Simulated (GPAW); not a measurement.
Consider LiMnO2 (C2/m).

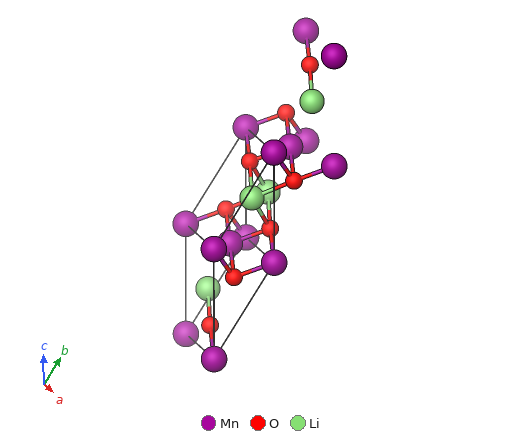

The structure (manganese purple, oxygen red, lithium green). Bonds to atoms that aren't drawn are left out. 1×2×1 cells are drawn. Some periodic images of atoms are drawn too.

```xyz
8
Lattice="5.4407 0.0000 0.0000 0.3527 1.4049 4.8063 0.3527 -1.4049 4.8063" Properties=species:S:1:pos:R:3 pbc="T T T"
Mn    0.0000    0.0000    0.0000
Mn    3.0731    0.0000    4.8063
O     5.1153    0.0000    3.6827
O     2.7476    0.0000    8.4890
O     3.3985    0.0000    1.1235
O     1.0308    0.0000    5.9298
Li    1.5365    0.0000    2.4031
Li    4.6096    0.0000    7.2094
```

Absorber: atom 3, with 2 Mn at 1.92 Å, 2 Li at 2.09 Å, 1 Li at 2.26 Å and 1 Mn at 2.33 Å (distorted octahedral, site symmetry m). Method: GPAW, LDA + U (Mn 4 eV), full core hole (charged cell), 32-atom cell with 6.4 Å between holes, 3×3×2 k points, dipole transitions, Gaussian full width 0.9 eV up to 4 eV, rising linearly to 3.5 eV at 25 eV.

Question: Predict the near-edge structure at the O K edge.

Main maxima up to 24 eV above the zero (height): 0.2 eV (0.94), 2.8 eV (1.24), 7.1 eV (2.05) and 9.9 eV (2.23). A K edge sees empty p states; the first features are O p mixed into the empty d states of the Mn neighbours, and the broad ones above probably into the cations' higher empty bands. The total-energy difference plus the lowest empty eigenvalue puts the zero at 525.20 eV. The functional and the charged cell's background leave an error in such absolute values: in the free atom LDA prices this hole 4.1 eV below PBE (computed apart), and PBE is itself good to a few eV.

The O K spectrum (energy from the lowest empty level; intensity scaled to a mean of 1 over the first 20 eV; polarised curves are means over the symmetry-equivalent atoms):

```tsv
E (eV)	isotropic	ε ∥ x	ε ∥ y	ε ∥ z
-2.0	0.00	0.00	0.00	0.00
-0.5	0.22	0.11	0.24	0.33
1.0	0.42	0.34	0.49	0.41
2.5	1.20	1.57	1.02	1.02
4.0	0.18	0.15	0.24	0.15
5.5	0.65	0.87	0.49	0.58
7.0	2.05	2.40	1.72	2.02
8.5	2.02	2.23	1.88	1.96
10.0	2.22	1.49	2.96	2.22
11.5	1.39	1.11	1.73	1.32
13.0	0.72	0.56	0.74	0.87
14.5	0.58	0.43	0.44	0.87
16.0	0.48	0.42	0.50	0.51
17.5	0.47	0.36	0.66	0.41
19.0	0.45	0.31	0.62	0.41
20.5	0.38	0.35	0.42	0.36
22.0	0.47	0.54	0.44	0.43
23.5	0.62	0.78	0.50	0.58
25.0	0.71	0.96	0.49	0.69
26.5	0.90	1.26	0.52	0.92
28.0	1.23	1.53	0.83	1.32
29.5	1.36	1.42	1.30	1.35
31.0	1.20	1.10	1.49	0.99
```

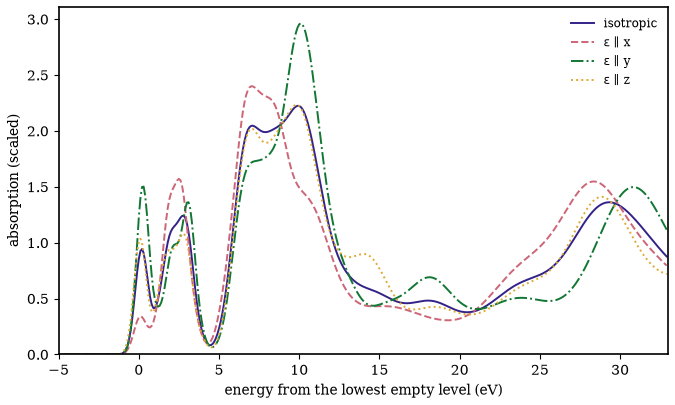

The O K edge.

The hole lies in one spin channel, while the script sums the empty states of both and takes the lower zero; where the two channels are split, this blurs and shifts the curve. The spins start antiferromagnetically in a simple order, which needn't be the measured one; gap and edge can depend on it. The holes are only 6.4 Å apart, so the shape is probably not converged with cell size; no larger cell was run here. The mesh is coarse (0.46 Å⁻¹ between points), so small maxima may be mesh ripples. The structure is a computed Materials Project entry and may be a hypothetical form.

Run times and hardware (GPAW, LDA+U, spin-polarised, LiMnO2, cutoff 500 eV), all on 4 MPI ranks of Intel Xeon 6975P-C (Granite Rapids), shared host:

| run | atoms | k-mesh | spectrum's k-mesh | empty bands | core hole | wall time |
| --- | --- | --- | --- | --- | --- | --- |
| SCF | 8 | 4×8×8 | – | – | – | 1.8 min |
| core-level spectrum | 32 | 2×2×2 | 3×3×2 | 217 | FCH | 12 min |

[Banner, clock and machine lines of the logs are left out without a mark of their own.]

[Logs are printed without paths, hosts, clocks, repeated set-up lines and the standing remarks that a program may print on its own settings, such as how far it seeks lower states.]

[Hosts, paths, dates, database ids (printed as entryN), source tags and the programs' standing remarks are cut or masked in the printed files.]

[Lists of maxima count a maximum above −3 eV only where it reaches 4 % of the highest in the window and stands out from its surroundings by 2 % of it (1.5 % where it reaches 55 %); shoulders and weaker maxima are passed over, and of the rest the first, up to two pre-edge ones and the few strongest are named.]
